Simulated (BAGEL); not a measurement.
**CH4 (methane) at PBE0/def2-TZVPP (density fitting with tzvpp-jkfit)**

What is the energy difference between two shapes of CH4 (methane) at PBE0/def2-TZVPP (density fitting with tzvpp-jkfit)? 

Program for the calculation: BAGEL 1.2.2.

6 further runs of the same task are left out: 1 that didn't finish, 5 set aside as unsound or not needed.

**Experimental background.**

For the antisymmetric C–H stretch $\nu_3$ of CH$_4$, operando infrared (DRIFTS) spectra give $3016\ \mathrm{cm^{-1}}$ at 503 K for product gas over a Ni–Ga/SiO$_2$ catalyst [1]. The methane band followed over Pd/CeO$_2$ at 473 K in an electric field is at $3016.6\ \mathrm{cm^{-1}}$ [2]. Raman spectra of a natural gas mixture enclosed in fluorite, at room temperature, put $\nu_3$ at $3013\ \mathrm{cm^{-1}}$, as a weak, broad peak [3]; that breadth may account for the difference. The same spectra show the symmetric stretch $\nu_1$ at $2911\ \mathrm{cm^{-1}}$ and the overtone $2\nu_2$ at $3064\ \mathrm{cm^{-1}}$ [3]. This $\nu_1$ is a few wavenumbers below the usual value for dilute methane.

Anharmonicity decides the comparison for the stretches: it lowers them by roughly 4 % from their harmonic values, far more than the spread in $\nu_3$.

The bend $\nu_2$ appears near $1535\ \mathrm{cm^{-1}}$ in coherent Raman spectra at room temperature and atmospheric pressure. This is the centre of an unresolved Q branch, which moves by about $5\ \mathrm{cm^{-1}}$ either way with probe delay [6], so it tests a calculated bend only to within several wavenumbers.

The rotational constants come from high-resolution infrared spectra of deuterated species and need the matching isotopic masses. In the ground vibrational state, $B_0$ is $3.880\ \mathrm{cm^{-1}}$ for CH$_3$D and $3.278 \pm 0.001\ \mathrm{cm^{-1}}$ for CD$_3$H [4]. For CH$_2$D$_2$, $A_0$, $B_0$ and $C_0$ are 4.303, 3.504 and $3.049\ \mathrm{cm^{-1}}$ [5]. The upper state of its C-type band, tentatively assigned as $\nu_3+\nu_6$, has $A$, $B$ and $C$ of 4.255, 3.590 and $3.151\ \mathrm{cm^{-1}}$ [5]; these do not describe the ground-state structure.

At the carbon K-edge, X-ray absorption of neutral CH$_4$ is strongest at 288.0 eV, assigned to C1s→3p. A weak feature at 287.0 eV is assigned to C1s→3s, made visible by vibronic coupling, and C1s→3d absorption begins at 288.7 eV, where the higher $n$p structure ends [7]. A dipole calculation at the fixed tetrahedral geometry gives the 3s line no intensity, so only its energy can be compared, and the measured peak includes vibrational excitation on top of the electronic transition.

Sources

[1] "Structure and Role of a Ga-Promoter in Ni-Based Catalysts for the Selective Hydrogenation of CO2 to Methanol" (2024, doi:10.1021/jacsau.3c00677)
[2] "Surface Protonics Promotes Catalysis" (2016, doi:10.1038/srep38007)
[3] "Phase transitions in natural C-O-H-N-S fluid inclusions - implications for gas mixtures and the behavior of solid H2S at low temperatures" (2021, doi:10.1038/s41467-021-27269-6)
[4] "Some Vibrational-Rotational Bands of Deuterated Methanes" (1959, doi:10.6028/jres.063A.007)
[5] "Analysis of Two Infrared Bands of CH2D2" (1963, doi:10.6028/jres.067A.004)
[6] "The ro-vibrational $\nu_2$ mode spectrum of methane investigated by ultrabroadband coherent Raman spectroscopy" (2023, arXiv:2307.12740)
[7] "Few-femtosecond electronic and structural rearrangements of CH$_4^+$ driven by the Jahn-Teller effect" (2023, arXiv:2311.14013)

The runs below aren't set against these values.

### 1 The system as given

The species is CH4 (5 atoms), meant as a singlet with charge 0. SMILES: `C`. Geometry: relaxed at PBE0-D4/def2-TZVP.

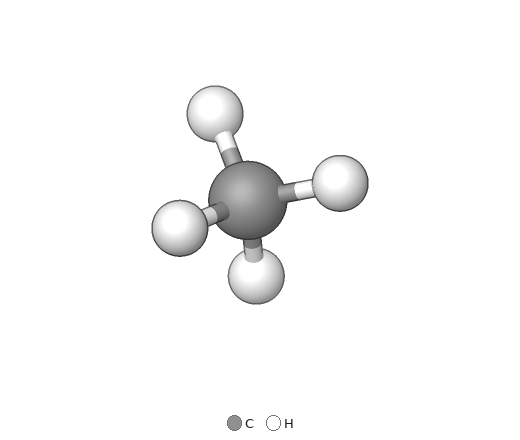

Viewed from a chosen angle; carbon grey, hydrogen white.

### 2 The energy at PBE0/def2-TZVPP (density fitting with tzvpp-jkfit)

Input file input.json:

```json
{ "bagel" : [

{
  "title" : "molecule",
  "basis" : "tzvpp",
  "df_basis" : "tzvpp-jkfit",
  "angstrom" : true,
  "geometry" : [
    { "atom" : "C", "xyz" : [    0.000000,    0.000000,    0.000000 ] },
    { "atom" : "H", "xyz" : [    0.159000,   -0.243200,    1.050200 ] },
    { "atom" : "H", "xyz" : [   -1.006700,    0.395200,   -0.132900 ] },
    { "atom" : "H", "xyz" : [    0.119700,   -0.899500,   -0.603300 ] },
    { "atom" : "H", "xyz" : [    0.728100,    0.747400,   -0.313900 ] }
  ]
},
{
  "title" : "ks",
  "xc_func" : "pbe0"
},
{
  "title" : "print",
  "file" : "orbitals.molden",
  "orbitals" : true
}

]}
```

The run is started by

```sh
$ BAGEL_NUM_THREADS=1 BAGEL input.json > input.out
```

What it wrote:

```text
* using 1 threads per process

  ===============================================================
  ===============================================================

  *** Geometry ***

  { "atom" : "C", "xyz" : [      0.000000,      0.000000,      0.000000 ] },
  { "atom" : "H", "xyz" : [      0.300466,     -0.459581,      1.984590 ] },
  { "atom" : "H", "xyz" : [     -1.902387,      0.746820,     -0.251145 ] },
  { "atom" : "H", "xyz" : [      0.226200,     -1.699809,     -1.140072 ] },
  { "atom" : "H", "xyz" : [      1.375910,      1.412381,     -0.593185 ] },

  Number of auxiliary basis functions:      147

  Since a DF basis is specified, we compute 2- and 3-index integrals:
    o Being stored without compression. Storage requirement is 0.009 GB

  Number of basis functions:       87
  Number of electrons      :       10

    * METHOD: MOLECULE                             0.04

  *** Kohn-Sham DFT ***

    * Removing 6725 points whose weight is below 1.00e-10
    * Grid points: 67805

  === Nuclear Repulsion ===
    13.4397642716

       - DIIS with orbital gradients will be used.

  === KS iteration (pbe0 / tzvpp) ===
      0        -28.99485506          0.15867288           0.15
      1        -34.81273219          0.11405351           0.15
      2        -36.36605369          0.13372674           0.15
      3        -40.37613496          0.02490791           0.15
      4        -40.44207730          0.01476078           0.15
      5        -40.47107739          0.00532103           0.15
      6        -40.47545196          0.00017640           0.15
      7        -40.47545700          0.00000847           0.15
      8        -40.47545701          0.00000048           0.15
      9        -40.47545701          0.00000010           0.15
     10        -40.47545701          0.00000001           0.15
    * SCF iteration converged.

    * Permanent dipole moment:
           (   -0.000012,    -0.000007,    -0.000013) a.u.

    * METHOD: KS                                   1.95

    * METHOD: PRINT                                0.02

  ===============================================================
```

Wall time 2.1 s (1 thread of Arm Neoverse V1, shared host); peak memory 0.27 GiB.

### 3 The distorted shape at the same level

Input file calc.json:

```json
{ "bagel" : [

{
  "title" : "molecule",
  "basis" : "tzvpp",
  "df_basis" : "tzvpp-jkfit",
  "angstrom" : true,
  "geometry" : [
    { "atom" : "C", "xyz" : [      -0.031671,       0.074599,      -0.034790 ] },
    { "atom" : "H", "xyz" : [       0.132103,      -0.292482,       1.124345 ] },
    { "atom" : "H", "xyz" : [      -1.191516,       0.343293,      -0.265777 ] },
    { "atom" : "H", "xyz" : [       0.144503,      -0.883645,      -0.507659 ] },
    { "atom" : "H", "xyz" : [       0.638303,       0.799711,      -0.280111 ] }
  ]
},

{ "title" : "ks", "xc_func" : "pbe0" },

{ "title" : "print", "file" : "orbitals.molden", "orbitals" : true }

]}
```

The run is started by

```sh
$ BAGEL_NUM_THREADS=1 BAGEL calc.json > calc.out
```

What it wrote:

```text
* using 1 threads per process

  ===============================================================
  ===============================================================

  *** Geometry ***

  { "atom" : "C", "xyz" : [     -0.059850,      0.140972,     -0.065744 ] },
  { "atom" : "H", "xyz" : [      0.249638,     -0.552711,      2.124704 ] },
  { "atom" : "H", "xyz" : [     -2.251639,      0.648730,     -0.502246 ] },
  { "atom" : "H", "xyz" : [      0.273071,     -1.669847,     -0.959336 ] },
  { "atom" : "H", "xyz" : [      1.206218,      1.511235,     -0.529333 ] },

  Number of auxiliary basis functions:      147

  Since a DF basis is specified, we compute 2- and 3-index integrals:
    o Being stored without compression. Storage requirement is 0.009 GB

  Number of basis functions:       87
  Number of electrons      :       10

    * METHOD: MOLECULE                             0.04

  *** Kohn-Sham DFT ***

    * Removing 6528 points whose weight is below 1.00e-10
    * Grid points: 68002

  === Nuclear Repulsion ===
    12.9804797617

       - DIIS with orbital gradients will be used.

  === KS iteration (pbe0 / tzvpp) ===
      0        -28.86407030          0.15362705           0.15
      1        -34.90921578          0.10846939           0.15
      2        -36.06609356          0.13153953           0.15
      3        -40.34077674          0.02569711           0.15
      4        -40.40841910          0.01627057           0.15
      5        -40.44260700          0.00732671           0.15
      6        -40.45070485          0.00191707           0.15
      7        -40.45130327          0.00005205           0.15
      8        -40.45130375          0.00000797           0.15
      9        -40.45130376          0.00000267           0.15
     10        -40.45130376          0.00000018           0.15
     11        -40.45130376          0.00000004           0.15
     12        -40.45130376          0.00000001           0.15
    * SCF iteration converged.

    * Permanent dipole moment:
           (   -0.031959,     0.036196,     0.032529) a.u.

    * METHOD: KS                                   2.27

    * METHOD: PRINT                                0.02

  ===============================================================
```

Wall time 2.5 s (1 thread of Arm Neoverse V1, shared host); peak memory 0.27 GiB.

### 4 What came out

At PBE0/def2-TZVPP (density fitting with tzvpp-jkfit):

| quantity | value |
| --- | --- |
| first shape: total energy | -40.47546 Eh |
| first shape: dipole moment | 0.00 D |
| first shape: HOMO energy | -10.98 eV |
| first shape: LUMO energy | 1.70 eV |
| first shape: HOMO–LUMO gap | 12.68 eV |
| distorted shape: total energy | -40.45130 Eh |
| distorted shape: dipole moment | 0.15 D |
| distorted shape: HOMO energy | -10.05 eV |
| distorted shape: LUMO energy | 1.41 eV |
| distorted shape: HOMO–LUMO gap | 11.46 eV |
| energy change with the atoms displaced | 0.657 eV |

In words: With the atoms displaced the energy rises by 0.66 eV (63.4 kJ/mol).
